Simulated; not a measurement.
## GaSi15O32: single-point calculation (part 1 of 2)

GaSi15O32 (defect cell, 48 atoms in the cell), computed with DFT PBE, scalar-relativistic, plane waves, PAW, spin-polarised.

The structure derives from an entry of the Crystallography Open Database.

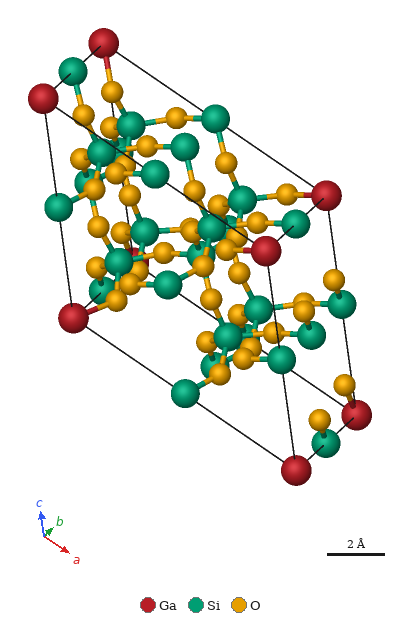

Fig. 1: The structure as given in the input (ball-and-stick view of the cell of the calculation, seen slightly off an axis). An atom can appear more than once, as a periodic image.

## Input file
```yaml
crystal:
  lattice:
    - [9.4962, 0.0, 0.0]
    - [0.0, 9.4962, 0.0]
    - [-4.7481, -4.7481, 7.488]
  atoms:
    - { symbol: Ga, position: [0.000183887, 0.000233233, 1.4332e-05], spin: 0.01 }
    - { symbol: Si, position: [0.0033979568, -0.0020947674, 0.5075995626] }
    - { symbol: Si, position: [0.4912392255, -0.002340295, 0.4928065405] }
    - { symbol: Si, position: [0.5020083482, 0.00208221, 0.0039823581] }
    - { symbol: Si, position: [0.0015748046, 0.4948678278, 0.4923317685] }
    - { symbol: Si, position: [-0.0019932187, 0.4986170039, -0.0037958509] }
    - { symbol: Si, position: [0.4999588904, 0.5002271142, 4.8951e-06] }
    - { symbol: Si, position: [0.5041609108, 0.5094976683, 0.5073671562] }
    - { symbol: Si, position: [0.1355791888, 0.3793669437, 0.2529274856] }
    - { symbol: Si, position: [0.1263926552, 0.3740279152, 0.7473863904] }
    - { symbol: Si, position: [0.6209219099, 0.3734620936, 0.7473717825] }
    - { symbol: Si, position: [0.6253909203, 0.3793602261, 0.2528692027] }
    - { symbol: Si, position: [0.125783475, 0.8633577874, 0.7464020594] }
    - { symbol: Si, position: [0.1177793769, 0.8746200329, 0.2534375347] }
    - { symbol: Si, position: [0.6276671401, 0.8739219259, 0.253050314] }
    - { symbol: Si, position: [0.6207577909, 0.8828342536, 0.7465525173] }
    - { symbol: O, position: [0.3180710929, 0.517344062, 0.387477797], spin: 0.02 }
    - { symbol: O, position: [0.3131333361, 0.5015032475, 0.8739076288] }
    - { symbol: O, position: [0.8096123957, 0.4957854194, 0.8716478576] }
    - { symbol: O, position: [0.8144697417, 0.5003556609, 0.3724319018] }
    - { symbol: O, position: [0.3115750719, 0.9951115361, 0.8771586973], spin: 0.04 }
    - { symbol: O, position: [0.304522993, 0.9987279824, 0.3666066957], spin: 0.01 }
    - { symbol: O, position: [0.8160637114, 0.9981377902, 0.3820263717] }
    - { symbol: O, position: [0.7989085675, 1.01897801, 0.8611554964], spin: 0.12 }
    - { symbol: O, position: [0.1574205361, 0.2015786223, 0.1378346253], spin: 0.12 }
    - { symbol: O, position: [0.1290420511, 0.1851313731, 0.6292452877] }
    - { symbol: O, position: [0.6164335792, 0.185272526, 0.6181427072] }
    - { symbol: O, position: [0.6231822478, 0.1906709315, 0.1283349985] }
    - { symbol: O, position: [0.129957061, 0.6807985763, 0.6128525666], spin: 0.02 }
    - { symbol: O, position: [0.1184739415, 0.6887550745, 0.1225079283], spin: 0.04 }
    - { symbol: O, position: [0.6275177542, 0.6868561255, 0.1260255815] }
    - { symbol: O, position: [0.6312677552, 0.696150228, 0.6327692546], spin: 0.01 }
    - { symbol: O, position: [0.0620136865, 0.3678272887, 0.3658729271], spin: 0.01 }
    - { symbol: O, position: [0.06176768, 0.376602223, 0.8717077815] }
    - { symbol: O, position: [0.5605883621, 0.3727212634, 0.8738821952] }
    - { symbol: O, position: [0.5659755416, 0.3838466057, 0.3817470766] }
    - { symbol: O, position: [0.0622324603, 0.8421486196, 0.8611578502], spin: 0.12 }
    - { symbol: O, position: [0.0696693773, 0.8704977204, 0.3875817862], spin: 0.02 }
    - { symbol: O, position: [0.5581702585, 0.8723020801, 0.3725694958] }
    - { symbol: O, position: [0.5656104407, 0.8819842719, 0.8772868923], spin: 0.04 }
    - { symbol: O, position: [0.0042220253, 0.4353719843, 0.1230557325], spin: 0.04 }
    - { symbol: O, position: [0.0015463942, 0.4320378376, 0.617199823] }
    - { symbol: O, position: [0.4997321103, 0.4433423813, 0.6284214786] }
    - { symbol: O, position: [0.4985837075, 0.4397457063, 0.1261870158] }
    - { symbol: O, position: [0.0014076423, 0.9361103375, 0.6324778126], spin: 0.01 }
    - { symbol: O, position: [-0.0185968496, 0.9384467278, 0.1393143923], spin: 0.12 }
    - { symbol: O, position: [0.5054933329, 0.9385090616, 0.128937057] }
    - { symbol: O, position: [0.4830907775, 0.9317610774, 0.6128488875], spin: 0.02 }
magnetization:
  spin_polarized: true
basis:
  ecutwfc: 420
  fft_grid_basis: typed
kpoints:
  mp_grid: { grid: [2, 2, 2] }
hamiltonian:
  xc: pbe
  pseudopotentials: { kind: paw }
scf:
  occupations: { method: gaussian, width: 0.05 }
  n_extra_bands: 18
output:
  forces: true
  stress: false
  eigenvalues: true
  bader: false
  write_density: false
  volumetric_format: npy
  populations: true
  band_densities:
    - { e_range: [-0.25, 0.25] }
    - { e_range: [-1.2, 0.0] }
    - { e_range: [0.0, 1.2] }
    - { e_range: [-3.89, -3.51] }
  dos:
    e_range: [-30, 8]
    de: 0.02
    method: { smearing: { sigma: 0.03, scheme: gaussian } }
    projected: { site_lists: { Ga: [Ga], O: [O], Si: [Si] } }
checkpoint:
  read: start.run
  write: ck
  compress: false
  write_wavefunctions: false
  write_every: 100000
```

Hardware: 4 threads of Arm Neoverse V2, 24 GiB of memory available, shared host.

Run as:
```bash
dft run input.yaml --threads 4 --pin off --max-ram 10240MiB --backend cpu --events-out ev --progress --plain --runs-dir out
```

## Output
```
Warning: the band count 151 (scf.n_extra_bands) hosts the net moment |M| = 0.7700 μB (N_el = 265) but caps the reachable moment at 2·n_bands − N_el = 37.0000 μB, below the 181 bands that the automatic rule leaves for it — a moment growing past the seed, or the majority channel's smearing tail, pins there with fewer empty majority states than that count leaves; raise or omit scf.n_extra_bands unless the cap is intended
Warning: checkpoint.read: spin seed differs: saved e8a8164321d2…, current 9dac072ba8c6…; the loaded state replaces the seed-built initial guess (but the starting_ns of a DFT+U solve that opens without the state's occupation matrices), so the run may converge into the producing seed's basin, or, where the symmetry group that follows from this deck's starting moments and starting_ns does not hold the saved magnetisation, lose that magnetisation at its first build. Where atoms have moved since the state was saved, this difference can also decide whether moments are moved with them. A self-consistent run of this deck without the state starts from its starting moments and, under a DFT+U term, its starting_ns
scf.n_extra_bands = 18 over 133 filled bands (N_el = 265.0): the run solves 151 bands
Engine: dft, aarch64-unknown-linux-gnu
Pseudopotentials: kind: paw
Pseudopotential: Ga, paw, valence charge 13, recommended cutoff 420 eV (normal), Ga.paw
Pseudopotential: Si, paw, valence charge 4, recommended cutoff 420 eV (normal), Si.paw
Pseudopotential: O, paw, valence charge 6, recommended cutoff 420 eV (normal), O.paw
Functional definition: PBE
  parameter kappa = 0.804
  parameter beta = 0.06672455060314922
  exchange = pbe_x(kappa = kappa, mu = beta*pi^2/3)
  correlation = pbe_c(beta = beta)
Crystal: 48 atoms, lattice volume = 675.251 Å³
Basis set: ecut = 420 eV, 13185 PW (Γ), exchange–correlation on 128×128×144 points (8 copies of the dense FFT grid, shifted against one another)
Bands: 151, of which v1, the nominal top of the filled ones, is band 133 counted from 1 (132 counted from 0)
Symmetry: 1 space group operations
Space group: P1 (ITA 1), of the structure as read, at distance tolerance 8.8e-5 Å
Magnetic group: BNS 1.1 (UNI 1), of the structure as read, at distance tolerance 8.8e-5 Å
k-points: 8
Non-local potential: Ga, projectors of the file, l = 0: 2, l = 1: 2, l = 2: 3, l = 3: 1
Non-local potential: Si, projectors of the file, l = 0: 2, l = 1: 2, l = 2: 2
Non-local potential: O, projectors of the file, l = 0: 2, l = 1: 2, l = 2: 1
PAW form: soft (Blöchl's): semilocal exchange-correlation on the pseudo side does not see the compensation charge
PAW one-centre angular grid: Ga, 590 points (default); XC on 64 Gauss nodes
PAW one-centre angular grid: Si, 110 points (default); XC on 64 Gauss nodes
PAW one-centre angular grid: O, 110 points (default); XC on 64 Gauss nodes
Initial density: read from a saved state, or passed on in memory by an earlier SCF of this step, an earlier step, the calling program or the single point that the run made first
Stability of the state it starts from, as read at its close in the collinear treatment: not read negative (Ritz values of 1 − χ₀K, real part plus size of imaginary part, from 0.92 to 1.3, by its mixing steps under no symmetry); its run was given moments
Starting moments: Σ|m| = 0.77 μB on 17 of 48 sites; this step starts from the density that it was given
Initial wavefunctions: pseudopotential atomic-orbital guess
Functional: x = pbe(κ = 0.804, μ = 0.2195149727645171), c = pbe(β = 0.06672455060314922)
iter 1 solved again at ethr=7.69e-8 eV; its pass at ethr=3.10e-3 eV (dr2=2.04e-4 eV) is discarded
SCF iter   1: F=—  HF=-31526.272115 eV  |F-HF|=—  |Δ(HF+E_count)|=         —  Δρ=6.00e-7 (↑2.57e-7 ↓6.00e-7)  dr2=6.81e-9  dr2_m=4.92e-10  M=1.000 μB ∫|m|=1.072 μB  β_m=0.30  ethr=7.69e-8  ⟨swp⟩=4.0  Hψ=20838  notcnv=0
eigensolver tolerance schedule: the retry pair's looser diagonalisation over-reported the residual by 29909.35 of it (diagonalisation noise at 2.87 of the residual, at the tolerance the schedule requests for it); recorded, not acted on — ethr = c·dr2/N_el stays at c = 1.0e-1
preconditioner: auto → none  [metal: Δε(μ)=0.037 eV  Ē_g=15.284 eV  σ=0.050 eV  W_gap=0.40  n_scr=144 (ndim 8)  ℏωp=23.3 eV  f_vac=0.199  D(μ)=23.12/eV (n_scr^D=168)]
SCF iter   2: F=—  HF=-31526.272742 eV  |F-HF|=—  |Δ(HF+E_count)|=   6.27e-4  Δρ=4.15e-6 (↑2.55e-7 ↓4.15e-6)  dr2=1.79e-7  dr2_m=2.45e-8  M=1.000 μB ∫|m|=1.072 μB  β_m=0.30  ethr=2.57e-12  ⟨swp⟩=3.7  Hψ=6441  notcnv=0
SCF iter   3: F=—  HF=-31526.272742 eV  |F-HF|=—  |Δ(HF+E_count)|=   2.27e-9  Δρ=3.34e-6 (↑1.60e-7 ↓3.34e-6)  dr2=1.21e-7  dr2_m=1.66e-8  M=1.000 μB ∫|m|=1.072 μB  β_m=0.19  ethr=2.57e-12  ⟨swp⟩=2.0  Hψ=4096  notcnv=0
SCF iter   4: F=—  HF=-31526.272742 eV  |F-HF|=—  |Δ(HF+E_count)|=  2.33e-10  Δρ=3.29e-6 (↑1.83e-7 ↓3.29e-6)  dr2=1.14e-7  dr2_m=1.56e-8  M=1.000 μB ∫|m|=1.072 μB  β_m=0.12  ethr=2.57e-12  ⟨swp⟩=2.0  Hψ=3480  notcnv=0
SCF iter   5: F=—  HF=-31526.272742 eV  |F-HF|=—  |Δ(HF+E_count)|=   2.42e-9  Δρ=1.32e-6 (↑1.18e-7 ↓1.32e-6)  dr2=1.86e-8  dr2_m=2.48e-9  M=1.000 μB ∫|m|=1.072 μB  β_m=0.30  ethr=2.57e-12  ⟨swp⟩=3.9  Hψ=6379  notcnv=0
SCF iter   6: F=—  HF=-31526.272742 eV  |F-HF|=—  |Δ(HF+E_count)|=  3.31e-10  Δρ=5.58e-7 (↑6.02e-8 ↓5.58e-7)  dr2=3.20e-9  dr2_m=4.40e-10  M=1.000 μB ∫|m|=1.072 μB  β_m=0.21  ethr=2.57e-12  ⟨swp⟩=2.0  Hψ=4100  notcnv=0
SCF iter   7: F=—  HF=-31526.272742 eV  |F-HF|=—  |Δ(HF+E_count)|=  4.00e-11  Δρ=6.86e-7 (↑4.69e-8 ↓6.86e-7)  dr2=4.39e-9  dr2_m=7.05e-10  M=1.000 μB ∫|m|=1.072 μB  β_m=0.13  ethr=1.21e-12  ⟨swp⟩=2.0  Hψ=3793  notcnv=0
SCF iter   8: F=-31526.272742 eV  HF=-31526.272742 eV  |F-HF|=9.68e-10  |Δ(HF+E_count)|=  9.09e-11  Δρ=3.53e-7 (↑3.52e-8 ↓3.53e-7)  dr2=1.18e-9  dr2_m=1.84e-10  M=1.000 μB ∫|m|=1.072 μB  ethr=1.21e-12  ⟨swp⟩=1.5  Hψ=2488  notcnv=0
SCF 1 converged in 8 iterations: F = -31526.272742 eV  dr2 = 1.18e-9
  greatest PAW one-centre occupation: 0.996 electrons in one spin orbital (limit 2), on the Ga atom at site 0 (counted from 0), in its partial waves of l = 2
```

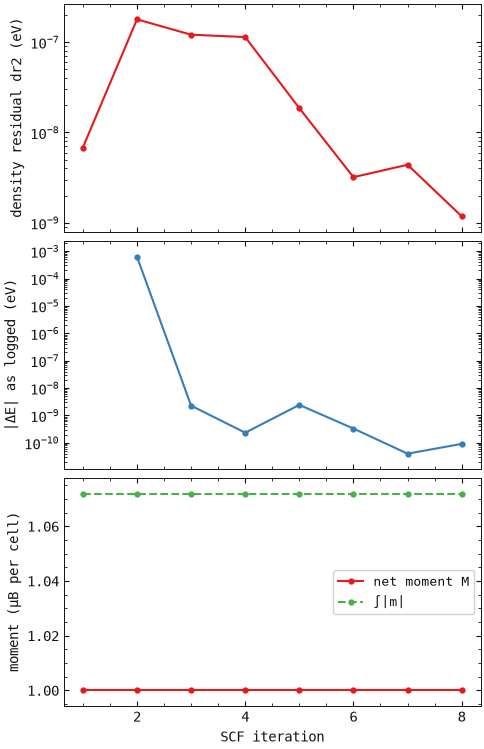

Fig. 2: Convergence of the self-consistent field: density residual dr2, size of the energy change and magnetic moment against the SCF iteration. The residual comes down, with one marked jump up, by a factor of about 25, at step 2. The net moment stays at 1.0 μB per cell.

```
SCF converged after 8 iterations
Magnetization: 1.0000 μB (133.0000 up, 132.0000 down)
Absolute magnetization: 1.0729 μB (∫|ρ↑−ρ↓|, with the PAW one-centre terms)
Spin contamination: 0.0011 ħ² per cell (⟨S²⟩ above its minimum at these occupations)
Per-site moments (μB) at R_I (Å): [(0.006784314737155596, 0.7548542747352667), (6.247521875928562e-5, 0.6703023122637484), (5.533980510973142e-5, 0.6703792083341121), (-0.00025818073177669436, 0.6679416215078172), (5.0833354451512384e-5, 0.6703687238757141), (-0.00024895582905201, 0.6680554185036153), (-2.5777663551502244e-6, 0.6707721679709232), (5.9903414286172254e-5, 0.6703979812437515), (-0.0009191521340100377, 0.6670349543125791), (3.6344178390771625e-6, 0.6697712061210813), (4.568556938888617e-6, 0.6698358385958474), (3.0150220597400197e-6, 0.6697410876434169), (-0.0009201131146087644, 0.6669317091315393), (-0.0009217225680075465, 0.6671045516385877), (3.329301504692378e-6, 0.6697187841721096), (-0.000920932153451527, 0.6669217362907089), (0.01564550280270432, 0.6721736346587153), (0.0006178980301787028, 0.6707878029556879), (0.003254370013065803, 0.6680554185036153), (0.0015818920836353093, 0.6711243318318134), (0.0359204700369664, 0.6707516061878388), (0.009669250484892006, 0.6705268932478258), (0.0020832213883499396, 0.6700996209662804), (0.1191733589211417, 0.6669217362907089), (0.11764160368447553, 0.6670349543125791), (0.0014992492992558686, 0.6709989180932174), (0.0021018859635717276, 0.6701663473243169), (0.0033176321981530682, 0.6679416215078172), (0.015312200573821181, 0.6723994389188935), (0.03550235917155871, 0.6708506017901936), (0.0005986463948928667, 0.6706601276651373), (0.009333783723133583, 0.6703979812437515), (0.009408366383021841, 0.6706166535275147), (0.003243229816187786, 0.668076732273159), (0.000616241698005349, 0.6707548007552063), (0.002105412029052738, 0.6700734924903079), (0.11848945294137152, 0.6669317091315393), (0.015280635816432795, 0.6721761578209736), (0.001614374689748838, 0.6711609288511488), (0.035625736956494826, 0.67071253847539), (0.035292195580174275, 0.67078470197014), (0.0020990245204974495, 0.6700897561989321), (0.0015015005627267539, 0.6709609313057845), (0.0006065225259116823, 0.6706813940785137), (0.009395373033677374, 0.6703023122637484), (0.11796059677539993, 0.6671045516385877), (0.003324181499036578, 0.6679570610528882), (0.015730772550842157, 0.6723732494885678)]
Free energy (F): -31526.272742 eV
Harris-Foulkes:  -31526.272742 eV  (|F-HF|=9.68e-10)
Internal energy: -31526.243837 eV  (E = F + TS)
E sigma→0 (E₀):  -31526.258289 eV
Entropy (-TS):   -0.028905 eV (-0.602 meV/atom)
Fermi energy:    1.428268 eV
--- Per-component energies (eV) ---
  E_band       = -1429.936462
  E_kinetic    = 6490.401321
  E_local      = -19940.706206  (includes V_loc(G=0)·N_el)
  E_nonlocal   = 2331.258225
  E_hartree    = 7563.344481
  E_xc         = -3276.788648
  E_vxc        = -3797.569995  (∫ρ·V_xc dr)
  E_paw        = -14777.422827  (= ΣΔE_a)
  E_vpaw       = -1640.090968  (= ΣTr[D̂ρ^β])
  E_aug_tail   = 0.082271  (compensation charges beyond the density's cutoff)
  E_ewald      = -9916.412454
  E_smearing   = -0.028905  (= −TS)
  E_closure    = -0.000000  (closes the sum)
  Σ components = -31526.272742   (vs F -31526.272742, Δ=0.00e0)
```

Cost: the run behind this (48 atoms in its input) took 46 s of wall time on 4 threads of Arm Neoverse V2. The machine was shared, and the program was a development build.
